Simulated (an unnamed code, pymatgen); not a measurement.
# The cell of CuCl by eight functionals, against the measured one

Nantokite (CuCl) (space group F4̄3m, No. 216), a = 5.420 Å, as measured (doi:10.1103/PhysRevB.50.5868). The cell and the atoms were relaxed at zero pressure with eight functionals in the unnamed code.

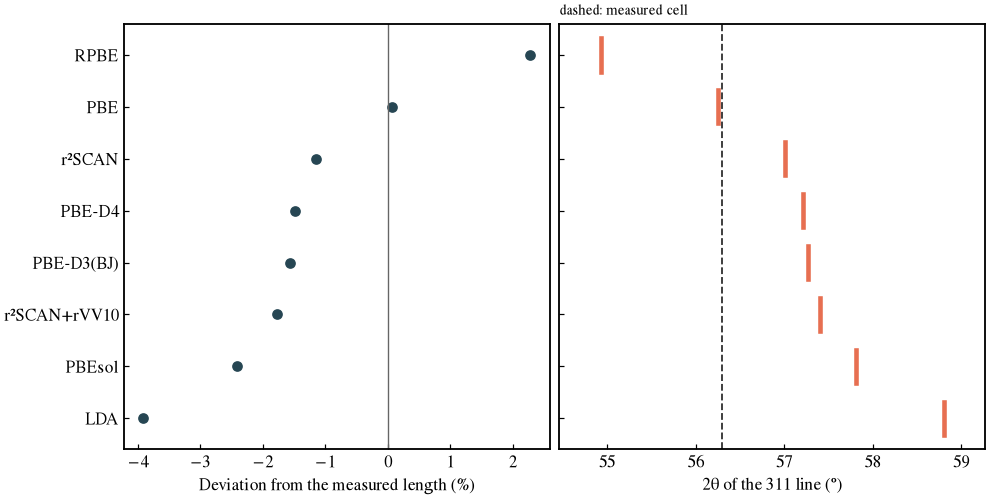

PBE comes closest to the measured volume (+0.2 %); LDA gives the smallest cell (−11.3 %) and RPBE the largest (+7.0 %). LDA, PBEsol and PBE follow in their usual order: LDA binds most strongly, PBE least. The dispersion correction in PBE-D3(BJ) makes the cell's volume 4.8 % smaller than with PBE alone. In a powder pattern that matters: with Cu Kα radiation (1.5418 Å) the (311) line stands at 56.29° for the measured cell and between 54.93° and 58.81° for the computed ones, a smaller cell giving the larger angle. The computed cells leave out thermal expansion and zero-point motion, which usually make a real cell slightly larger; the temperature of the measurement isn't recorded.

| functional | a (Å) | volume (%) |
| --- | --- | --- |
| measured | 5.420 |  |
| LDA | 5.208 | −11.3 |
| PBEsol | 5.290 | −7.1 |
| r²SCAN+rVV10 | 5.324 | −5.2 |
| PBE-D3(BJ) | 5.336 | −4.6 |
| PBE-D4 | 5.340 | −4.4 |
| r²SCAN | 5.358 | −3.4 |
| PBE | 5.424 | +0.2 |
| RPBE | 5.544 | +7.0 |

Measured cost of the runs behind these results (CuCl), all on 3 threads of Intel Xeon at 2.80GHz (Skylake/Cascade Lake), shared host:

| program | run | level | atoms | k-mesh | cutoff | wall time |
| --- | --- | --- | --- | --- | --- | --- |
| pymatgen | X-ray powder pattern | – | – | – | – | 3.1 s |
| unnamed code | cell relaxation | PBE, spin-polarised | 2 | 9×9×9 | 420 eV | 29 s |
| unnamed code | cell relaxation | LDA, spin-polarised | 2 | 9×9×9 | 420 eV | 38 s |
| unnamed code | cell relaxation | PBEsol, spin-polarised | 2 | 9×9×9 | 420 eV | 36 s |
| unnamed code | cell relaxation | PBE-D3(BJ), spin-polarised | 2 | 9×9×9 | 420 eV | 34 s |
| unnamed code | cell relaxation | PBE-D4, spin-polarised | 2 | 9×9×9 | 420 eV | 36 s |
| unnamed code | cell relaxation | RPBE, spin-polarised | 2 | 9×9×9 | 420 eV | 41 s |
| unnamed code | cell relaxation | r2SCAN, spin-polarised | 2 | 9×9×9 | 500 eV | 83 s |
| unnamed code | cell relaxation | r2SCAN+rVV10, spin-polarised | 2 | 9×9×9 | 500 eV | 2.6 min |
